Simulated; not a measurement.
# Angle-resolved view of the (001) face of SnS2 (6-atom slab)

Wanted: the bands by layer, the work function or ionisation potential, and valence spectra of the (001) face of SnS2 (6-atom slab).

Main program and level: unnamed code; DFT, PBE, plane-wave PAW, default files, scalar-relativistic, in the first sound run; inputs show where later runs differ.

The database entry behind the starting cell differs from later determinations by our own check (c about 0.5 % short), so it need not match the best structure at ambient conditions.

## Step 1: Set-up

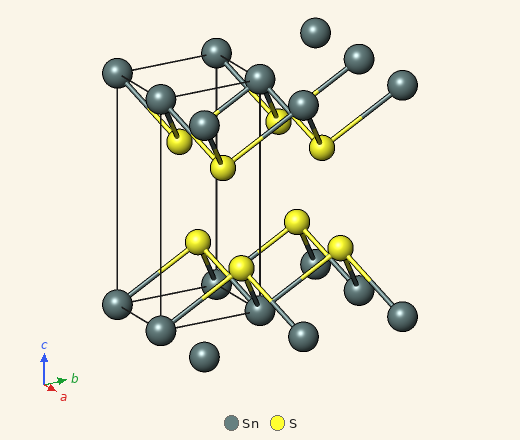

Start, viewed slightly off an axis; tin teal, sulfur yellow. 2×2×1 cells are drawn. Bonds to atoms that aren't drawn are left out. Some periodic images of atoms are drawn too.

Structure file:

```cif
data_structure
_symmetry_space_group_name_H-M 'P 1'
_symmetry_Int_Tables_number 1
_cell_length_a 3.6390
_cell_length_b 3.6390
_cell_length_c 5.8680
_cell_angle_alpha 90.000
_cell_angle_beta 90.000
_cell_angle_gamma 120.000
_cell_volume 67.30
loop_
_atom_site_label
_atom_site_type_symbol
_atom_site_fract_x
_atom_site_fract_y
_atom_site_fract_z
_atom_site_occupancy
Sn1 Sn 0.00000 0.00000 0.00000 1
S2 S 0.66667 0.33333 0.75000 1
S3 S 0.33333 0.66667 0.25000 1
```

## Step 2: The crystal that the slab is cut from

The crystal itself, as given and without relaxation, is the reference for what the surface changes.

File input.yaml:

```yaml
crystal:
  lattice:
    - [3.639, 0.0, 0.0]
    - [-1.8195, 3.1514664444, 0.0]
    - [0.0, 0.0, 5.868]
  atoms:
    - { symbol: Sn, position: [0.0, 0.0, 0.0] }
    - { symbol: S, position: [0.6666666667, 0.3333333333, 0.75] }
    - { symbol: S, position: [0.3333333333, 0.6666666667, 0.25] }
kpoints:
  mp_grid: { grid: [12, 12, 6] }
scf:
  occupations: { method: fermi_dirac, width: 0.02 }
  n_extra_bands: 12
hamiltonian:
  xc: pbe
  pseudopotentials: { kind: paw }
output:
  forces: true
  stress: true
  efg: { contact_densities: true }
  dos:
    projected: true
    de: 0.05
    e_range: [-30, 12]
    nscf_kmesh: { grid: [12, 12, 8] }
```

On the command line:

```console
$ dft run input.yaml --threads 2 --pin off --max-ram 4096MiB --backend cpu --events-out ev --progress --plain --runs-dir out
```

Numbers of over 12 decimals in the logs are rounded to 6 here.

The program printed:

```text
scf.n_extra_bands = 12 over 13 filled bands (N_el = 26.0): the run solves 25 bands
Sn: output.efg is read without spin–orbit coupling, which moves field gradients at and beside such atoms by some per cent and up to a factor of two; PAW files take it under magnetization.noncollinear and magnetization.spin_orbit
Engine: dft, x86_64-unknown-linux-gnu
Pseudopotentials: kind: paw
Pseudopotential: Sn, paw, valence charge 14, recommended cutoff 420 eV (normal), Sn.paw
Pseudopotential: S, paw, valence charge 6, recommended cutoff 420 eV (normal), S.paw
Functional definition: PBE
  parameter kappa = 0.804
  parameter beta = 0.066725
  exchange = pbe_x(kappa = kappa, mu = beta*pi^2/3)
  correlation = pbe_c(beta = beta)
Crystal: 3 atoms, lattice volume = 67.295 Å³
Basis set: ecut = 420 eV, 1315 PW (Γ), exchange–correlation on 50×50×80 points (8 copies of the dense FFT grid, shifted against one another)
Bands: 25, of which v1, the nominal top of the filled ones, is band 13 counted from 1 (12 counted from 0)
Symmetry: 12 space group operations
Space group: P-3m1 (ITA 164), of the structure as read, at distance tolerance 4.1e-5 Å
k-points: 100 of 864
Non-local potential: Sn, projectors of the file, l = 0: 2, l = 1: 2, l = 2: 2, l = 3: 2
Non-local potential: S, projectors of the file, l = 0: 2, l = 1: 2, l = 2: 2
PAW form: soft (Blöchl's): semilocal exchange-correlation on the pseudo side does not see the compensation charge
PAW one-centre angular grid: Sn, 590 points (default); XC on 64 Gauss nodes
PAW one-centre angular grid: S, 110 points (default); XC on 64 Gauss nodes
Initial density: superposition of atomic densities (neutral atoms: chi_scale 0, normalization atom), corrected by the library's trained network
Initial wavefunctions: pseudopotential atomic-orbital guess
Functional: x = pbe(κ = 0.804, μ = 0.219515), c = pbe(β = 0.066725)
SCF iter   1: F=—  HF=-7829.400139 eV  |F-HF|=—  |Δ(HF+E_count)|=         —  Δρ=1.18e-3  dr2=6.97e-4  ethr=1.77e-3  ⟨swp⟩=6.3  Hψ=14041  notcnv=0  defer=33
preconditioner: auto → Resta (q_TF=auto, 2.328 Å⁻¹)  ε∞=2.3  [insulator: Δε(μ)=1.425 eV  Ē_g=20.340 eV  σ=0.020 eV  W_gap=1.00  n_scr=22 (ndim 8)  ℏωp=23.1 eV  f_vac=0.022  D(μ)=0.00/eV (n_scr^D=0)  ε∞_Penn≈2.3]
SCF iter   2: F=—  HF=-7829.399455 eV  |F-HF|=—  |Δ(HF+E_count)|=   6.84e-4  Δρ=6.40e-4  dr2=2.73e-4  ethr=2.68e-6  ⟨swp⟩=2.0  Hψ=4893  notcnv=0  defer=568
SCF iter   3: F=—  HF=-7829.399541 eV  |F-HF|=—  |Δ(HF+E_count)|=   8.59e-5  Δρ=2.80e-4  dr2=2.50e-5  ethr=1.05e-6  ⟨swp⟩=2.0  Hψ=3353  notcnv=0  defer=568
SCF iter   4: F=—  HF=-7829.399646 eV  |F-HF|=—  |Δ(HF+E_count)|=   1.05e-4  Δρ=1.18e-4  dr2=5.05e-6  ethr=9.63e-8  ⟨swp⟩=2.6  Hψ=3160  notcnv=0  defer=568
SCF iter   5: F=—  HF=-7829.399647 eV  |F-HF|=—  |Δ(HF+E_count)|=   2.52e-7  Δρ=2.43e-5  dr2=3.64e-7  ethr=1.94e-8  ⟨swp⟩=2.0  Hψ=2908  notcnv=0  defer=568
SCF iter   6: F=-7829.399647 eV  HF=-7829.399647 eV  |F-HF|=8.60e-9  |Δ(HF+E_count)|=   8.09e-8  Δρ=2.77e-6  dr2=1.37e-8  ethr=3.85e-10  ⟨swp⟩=9.9  Hψ=13806  notcnv=0
SCF 1 converged in 6 iterations: F = -7829.399647 eV  dr2 = 1.37e-8
  greatest PAW one-centre occupation: 0.993 electrons in one spin orbital (limit 2), on the Sn atom at site 0 (counted from 0), in its partial waves of l = 2
NSCF: frozen V_eff on 131 k-points
SCF converged after 6 iterations
Free energy (F): -7829.399647 eV
Harris-Foulkes:  -7829.399647 eV  (|F-HF|=8.60e-9)
Internal energy: -7829.399647 eV  (E = F + TS)
E sigma→0 (E₀):  -7829.399647 eV
Fermi energy:    7.372512 eV
--- Per-component energies (eV) ---
  E_band       = -116.174838
  E_kinetic    = 401.766459
  E_local      = -1579.587588  (includes V_loc(G=0)·N_el)
  E_nonlocal   = 27.149090
  E_hartree    = 839.559905
  E_xc         = -575.196790
  E_vxc        = -269.422862  (∫ρ·V_xc dr)
  E_paw        = -5343.432822  (= ΣΔE_a)
  E_vpaw       = -375.196002  (= ΣTr[D̂ρ^β])
  E_aug_tail   = 0.000003  (compensation charges beyond the density's cutoff)
  E_ewald      = -1599.657904
  E_smearing   = -0.000000  (= −TS)
  E_closure    = -0.000000  (closes the sum)
  Σ components = -7829.399647   (vs F -7829.399647, Δ=0.00e0)
--- Forces (eV/Å), atoms counted from 1 ---
  atom   1  Sn     0.00000000    -0.00000000     0.00000000
  atom   2  S      0.00000000    -0.00000000    -0.24931298
  atom   3  S     -0.00000000     0.00000000     0.24931298
  max |Σ_I F_I| component: 2.62e-31 eV/Å
--- Stress (GPa, compression-positive) ---
        4.413660       0.000000       0.000000
        0.000000       4.413660      -0.000000
        0.000000       0.000000       4.046335
  P = ⅓ Tr σ = 4.2912 GPa (42.912 kbar)
--- PAW observables at the nuclei: V_zz in 10²¹ V/m², potentials from the cell's mean, atoms counted from 1 ---
  atom   1  Sn V_zz =    +0.829421   η = 0.0000   by run symmetry: allowed
            electrostatic potential = -8169.826427 V   contact ρ = 1236307.269284 e/Å³
  atom   2  S  V_zz =    -4.525616   η = 0.0000   by run symmetry: allowed
            electrostatic potential = -1634.361090 V   contact ρ = 19771.656655 e/Å³
  atom   3  S  V_zz =    -4.525616   η = 0.0000   by run symmetry: allowed
            electrostatic potential = -1634.361090 V   contact ρ = 19771.656655 e/Å³
--- Band table (eV; the first three rows and the last of 100) ---
  k-point 0: bands = [... 9 lower, 5.9929, 6.2722, 6.2722, 6.6522, 8.6261, 10.2997, 12.0881, 12.0881, ... 8 higher]
  k-point 1: bands = [... 9 lower, 5.9644, 6.1087, 6.3133, 6.3133, 9.0221, 10.3228, 12.0194, 12.0194, ... 8 higher]
  k-point 2: bands = [... 9 lower, 5.9218, 5.9218, 6.3815, 6.3815, 9.5639, 10.3657, 11.8886, 11.8886, ... 8 higher]
  k-point 99: bands = [... 9 lower, 2.5381, 3.0287, 6.2931, 6.2931, 9.7351, 12.0172, 12.0172, 13.7540, ... 8 higher]
```

It took 8.9 s on 2 threads of Intel Xeon Platinum 8259CL at 2.50GHz (Skylake/Cascade Lake), shared host; peak memory 0.52 GiB.

This step gave:

- free energy: -7829.3996 eV
- Fermi energy: 7.373 eV
- symmetry operations: 12
- pressure: 4.291 GPa
- gap on the k-mesh: 1.424 eV
- zero of energy: valence-band maximum
- share of occupied states in no projected shell: 0.0056 of the occupied states in the window

Maxima picked by a test of local sharpness, so broad peaks and shoulders can be missing; peaks within 0.45 eV of a curve's cut are left out. Valence peaks, by row:

| photon energy (eV) | binding energy (eV) | height (% of the maximum within 13 eV) | main shell | its share (%) |
| --- | --- | --- | --- | --- |
| 60 | 20.93 | 2981 | Sn 4d | 99.96 |
| 60 | 11.33 | 79.61 | S 3s | 81.76 |
| 60 | 6.834 | 22.33 | S 3p | 45.21 |
| 60 | 5.634 | 17.99 | S 3p | 40.01 |
| 60 | 4.134 | 27.86 | S 3p | 77.96 |
| 60 | 2.534 | 46.57 | S 3p | 86.14 |
| 60 | 0.484 | 100 | S 3p | 90.27 |
| 1487 | 20.93 | 1121 | Sn 4d | 99.88 |
| 1487 | 11.33 | 100 | S 3s | 88.94 |
| 1487 | 6.834 | 28.68 | Sn 5s | 61.37 |
| 1487 | 5.684 | 20.32 | S 3s | 43.17 |
| 1487 | 4.184 | 21.04 | S 3p | 40.98 |
| 1487 | 2.534 | 29.29 | S 3p | 54.44 |
| 1487 | 0.484 | 41.77 | S 3p | 85.89 |
| 5950 | 20.93 | 369 | Sn 4d | 99.68 |
| 5950 | 11.33 | 100 | S 3s | 89.45 |
| 5950 | 6.884 | 44.73 | Sn 5s | 84.23 |
| 5950 | 5.734 | 26.39 | Sn 5s | 63.5 |
| 5950 | 4.234 | 15.95 | Sn 5p | 57.69 |
| 5950 | 2.584 | 18.91 | Sn 5p | 52.68 |

Recipe: projected DOS times atomic cross section and asymmetry factor (linear light, 0° from the polarisation), occupied states only, Fermi edge at 20 K, a Lorentzian width of 0.05 eV growing by 0.03 eV per eV of binding energy, and a resolution of 0.35 eV. Curves are cut 10 eV under the photon energy, above any shell that the free atom's threshold puts out of reach, or at the lower edge of the window: 22.5 eV at 60 eV, 22.5 eV at 1486.7 eV and 22.5 eV at 5950 eV. Matrix elements of the solid and inelastic losses aren't modelled, nor non-dipole terms, which matter above 3 keV.

How the area divides among the shells (%):

| shell | 60 eV | 1486.7 eV | 5950 eV |
| --- | --- | --- | --- |
| Sn 5s | 0.3 | 2.2 | 10.2 |
| Sn 5p | 0.1 | 1.9 | 5.4 |
| Sn 4d | 91.4 | 81.0 | 59.4 |
| S 3s | 3.2 | 10.2 | 22.8 |
| S 3p | 5.1 | 4.8 | 2.2 |

At this lattice the functional leaves a pressure of 4.3 GPa, which widens the bands against the functional's own equilibrium.

## Step 3: Relaxing the atoms

System of this step: SnS2. The cell holds 6 atoms: 4 S and 2 Sn. Its edges and angles: a = 3.639 Å, b = 3.639 Å, c = 21.802 Å, α = 90.0°, β = 90.0°, γ = 120.0°. It derives from SnS2. How the cell was made: stoichiometric; both faces alike. Regions: L1, 1 atom (1 S); L2, 1 atom (1 Sn); L3, 1 atom (1 S); rest, 3 atoms (2 S and 1 Sn). Vacuum lies along c.

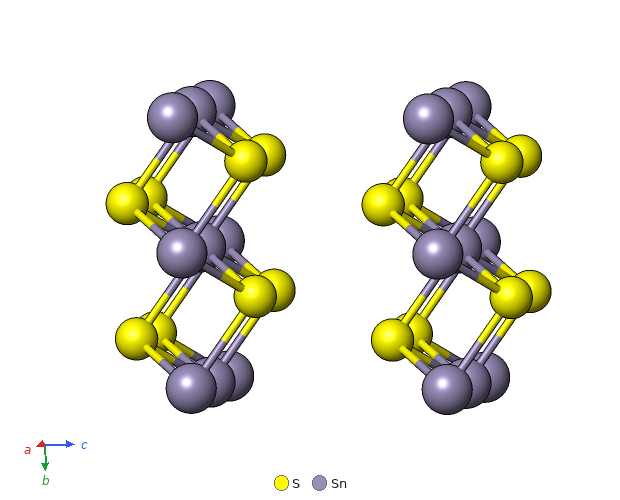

The cell of this step (sulfur yellow, tin purple). 2×2×1 cells are drawn. Some periodic images of atoms are drawn too.

Levels and vacuum steps follow bond lengths, so the atoms are relaxed first. 2 atoms are held to stand for the bulk.

File input.yaml:

```yaml
crystal:
  lattice:
    - [3.639, 0.0, 0.0]
    - [-1.8195, 3.1514664444, 0.0]
    - [0.0, 0.0, 21.802]
  atoms:
    - { symbol: S, position: [0.666666667, 0.333333333, 0.701862214] }
    - { symbol: Sn, position: [0.0, 0.0, 0.63457481] }
    - { symbol: S, position: [0.333333333, 0.666666667, 0.567287405] }
    - { symbol: S, position: [0.666666667, 0.333333333, 0.432712595] }
    - { symbol: Sn, position: [0.0, 0.0, 0.36542519] }
    - { symbol: S, position: [0.333333333, 0.666666667, 0.298137786] }
kpoints:
  mp_grid: { grid: [6, 6, 1] }
scf:
  occupations: { method: fermi_dirac, width: 0.02 }
  n_extra_bands: 8
hamiltonian:
  xc: pbe
  pseudopotentials: { kind: paw }
output:
  forces: true
  write_potential: true
  volumetric_format: []
relax:
  f_tol: 0.03
  max_steps: 45
  constraints: [{ sites: [2, 3] }]
```

The program printed:

```text
[...]
Crystal: 6 atoms, lattice volume = 250.029 Å³
Basis set: ecut = 420 eV, 4789 PW (Γ), exchange–correlation on 50×50×300 points (8 copies of the dense FFT grid, shifted against one another)
Bands: 34, of which v1, the nominal top of the filled ones, is band 26 counted from 1 (25 counted from 0)
Symmetry: 12 space group operations
[...]
k-points: 7 of 36
[...]
SCF iter   1: F=—  HF=-15658.838861 eV  |F-HF|=—  |Δ(HF+E_count)|=         —  Δρ=1.09e-3  dr2=1.50e-2  ethr=1.77e-3  ⟨swp⟩=9.6  Hψ=1383  notcnv=0
[...]
SCF iter   6: F=-15658.836070 eV  HF=-15658.836070 eV  |F-HF|=2.17e-7  |Δ(HF+E_count)|=   6.73e-6  Δρ=9.87e-6  dr2=3.33e-7  ethr=1.15e-8  ⟨swp⟩=10.1  Hψ=2026  notcnv=0
SCF 1 converged in 6 iterations: F = -15658.836070 eV  dr2 = 3.33e-7
[...]
relax step   1: F+E_penalty+E_count = -15658.83607007 eV  Δ(F+E_penalty+E_count) = +0.000e0 eV  max|allowed force component| = 3.647e-1 eV/Å  Δτ_max = 0.0000 Å  (6 SCF iters, dr2 threshold 2.25e-5 eV, accepted)
[...]
iter 1 solved again at ethr=1.03e-4 eV; its pass at ethr=3.10e-3 eV (dr2=5.37e-2 eV) is discarded
[...]
SCF iter   6: F=-15658.834302 eV  HF=-15658.834301 eV  |F-HF|=1.11e-6  |Δ(HF+E_count)|=   7.41e-6  Δρ=3.38e-5  dr2=1.92e-6  ethr=1.60e-8  ⟨swp⟩=12.0  Hψ=1964  notcnv=0
SCF 2 converged in 6 iterations: F = -15658.834302 eV  dr2 = 1.92e-6
relax step   2: F+E_penalty+E_count = -15658.83430200 eV  Δ(F+E_penalty+E_count) = +1.768e-3 eV  max|allowed force component| = 3.762e-1 eV/Å  Δτ_max = 0.1412 Å  (6 SCF iters, dr2 threshold 8.31e-6 eV, rejected (line search))
SCF iter   1: F=—  HF=-15658.865971 eV  |F-HF|=—  |Δ(HF+E_count)|=         —  Δρ=2.82e-3  dr2=1.50e-2  ethr=2.88e-4  ⟨swp⟩=6.3  Hψ=735  notcnv=0  defer=23
[...]
SCF iter   7: F=-15658.862295 eV  HF=-15658.862295 eV  |F-HF|=9.18e-9  |Δ(HF+E_count)|=   3.11e-7  Δρ=2.19e-6  dr2=1.16e-8  ethr=1.92e-10  ⟨swp⟩=10.9  Hψ=1756  notcnv=0
SCF 3 converged in 7 iterations: F = -15658.862295 eV  dr2 = 1.16e-8
relax step   3: F+E_penalty+E_count = -15658.86229541 eV  Δ(F+E_penalty+E_count) = -2.623e-2 eV  max|allowed force component| = 1.309e-2 eV/Å  Δτ_max = 0.0660 Å  (7 SCF iters, accepted)
NSCF: frozen V_eff on 7 k-points
the band table was solved once a step of the walk had ended and its energy, with any forces and stress, was formed, with the checks that follow a solve (1352 applications of the Hamiltonian). They found nothing against the state; the energy, forces and stress were not computed again (output.eigenvalues in the input reference)
SCF converged after 7 iterations
Free energy (F): -15658.862295 eV
[...]
Internal energy: -15658.862295 eV  (E = F + TS)
E sigma→0 (E₀):  -15658.862295 eV
Fermi energy:    1.187122 eV
[...]
--- Forces (eV/Å), atoms counted from 1 ---
  atom   1  S      0.00000000    -0.00000000     0.01308855
  atom   2  Sn     0.00000000     0.00000000     0.00451235
  atom   3  S     -0.00000000     0.00000000     0.13305238
  atom   4  S      0.00000000    -0.00000000    -0.13305238
  atom   5  Sn    -0.00000000    -0.00000000    -0.00451235
  atom   6  S     -0.00000000     0.00000000    -0.01308855
  max |Σ_I F_I| component: 2.78e-17 eV/Å
--- Band table (eV; the first three rows and the last of 7) ---
  k-point 0: bands = [... 22 lower, 0.3011, 0.3011, 0.3699, 0.3699, 2.6990, 3.3268, 4.3176, 4.3414, ... 4 higher]
  k-point 1: bands = [... 22 lower, -0.5940, 0.1098, 0.3445, 0.4537, 3.3078, 3.4834, 5.0859, 5.3154, ... 4 higher]
  k-point 2: bands = [... 22 lower, -0.3904, 0.0216, 0.1420, 0.3017, 2.3599, 2.6158, 5.2571, 5.4037, ... 4 higher]
  k-point 6: bands = [... 22 lower, -0.6085, -0.6085, -0.0808, -0.0808, 2.7184, 3.2300, 6.0580, 6.0580, ... 4 higher]
--- Relaxed structure (3 steps of the walk, 2 accepted, 0 SCFs on fresh bases) ---
  F+E_penalty+E_count = -15658.86229541 eV   max|allowed force component| = 1.309e-2 eV/Å
  atoms:
    - { symbol: S, position: [0.666667, 0.333333, 0.704888] }
    - { symbol: Sn, position: [7.067503050943437e-19, 0, 0.636169] }
    - { symbol: S, position: [0.333333, 0.666667, 0.567287405] }
    - { symbol: S, position: [0.666667, 0.333333, 0.432713] }
    - { symbol: Sn, position: [-7.067503050943618e-19, 0, 0.363831] }
    - { symbol: S, position: [0.333333, 0.666667, 0.295112] }
```

It took 6.6 s on 2 threads; peak memory 0.57 GiB; 12 s of CPU time.

Relaxation path:

| step | energy less that of the first step (eV) | largest force component (eV/Å) |
| --- | --- | --- |
| 1 | 0.0000 | 0.3647 |
| 2 | 0.0018 | 0.3762 |
| 3 | -0.0262 | 0.0131 |

Relaxation step 2 was tried and not accepted.

The run keeps the 12 symmetry operations that it works with, so distortions that break them were not tested.

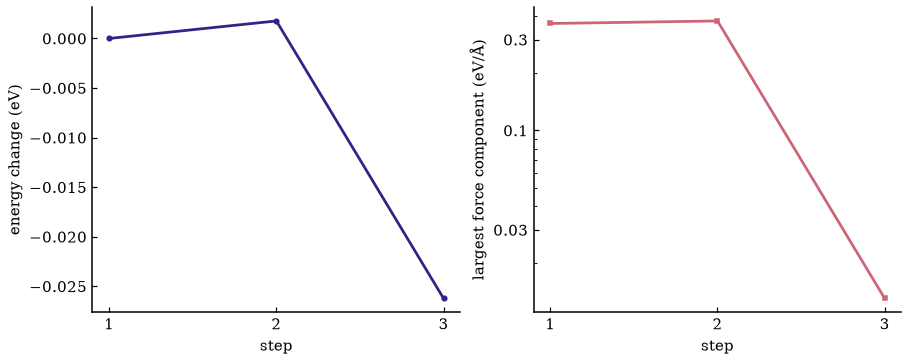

Energy and largest force along the relaxation.

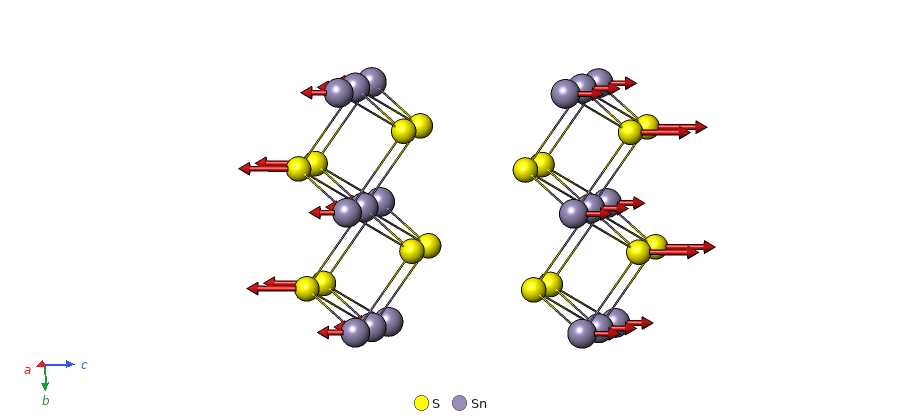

Displacements in the relaxation, exaggerated; the longest in the cell stands for 0.07 Å. 2×2×1 cells are drawn. Some periodic images of atoms are drawn too.

The atoms that moved most (Å):

| atom | dx | dy | dz | length |
| --- | --- | --- | --- | --- |
| S1 | 0.000 | 0.000 | 0.066 | 0.066 |
| S6 | 0.000 | 0.000 | -0.066 | 0.066 |
| Sn5 | 0.000 | 0.000 | -0.035 | 0.035 |
| Sn2 | 0.000 | 0.000 | 0.035 | 0.035 |

Final coordinates:

```xyz
6
Lattice="3.6390 0.0000 0.0000 -1.8195 3.1515 0.0000 0.0000 0.0000 21.8020" Properties=species:S:1:pos:R:3
S     1.8195    1.0505   15.3680
Sn    0.0000    0.0000   13.8697
S     0.0000    2.1010   12.3680
S     1.8195    1.0505    9.4340
Sn    0.0000    0.0000    7.9323
S     0.0000    2.1010    6.4340
```

A gap read on the k-mesh alone can miss the band edges.

This step gave:

- free energy: -15658.8623 eV
- Fermi energy: 1.187 eV
- gap on the k-mesh: 1.453 eV
- ionisation potential, upper face: 6.656 eV
- upper vacuum level less the lowest empty level (Kohn–Sham affinity): 5.203 eV
- ionisation potential, lower face: 6.656 eV

The relaxation ends 4.4 meV an atom lower, with a largest force component of 0.013 eV/Å on the free atoms.

(Part 1 of 4 ends here.)

[Logs are printed without paths, hosts, clocks, repeated set-up lines and the standing remarks that a program may print on its own settings, such as how far it seeks lower states.]

[Hosts, paths, dates, database ids (printed as entryN), source tags and the programs' standing remarks are cut or masked in the printed files.]

[Maps of the electrostatic potential energy from the program leave out the sawtooth potential of an applied field or a dipole correction, so their vacuum need not be flat; work functions include it.]
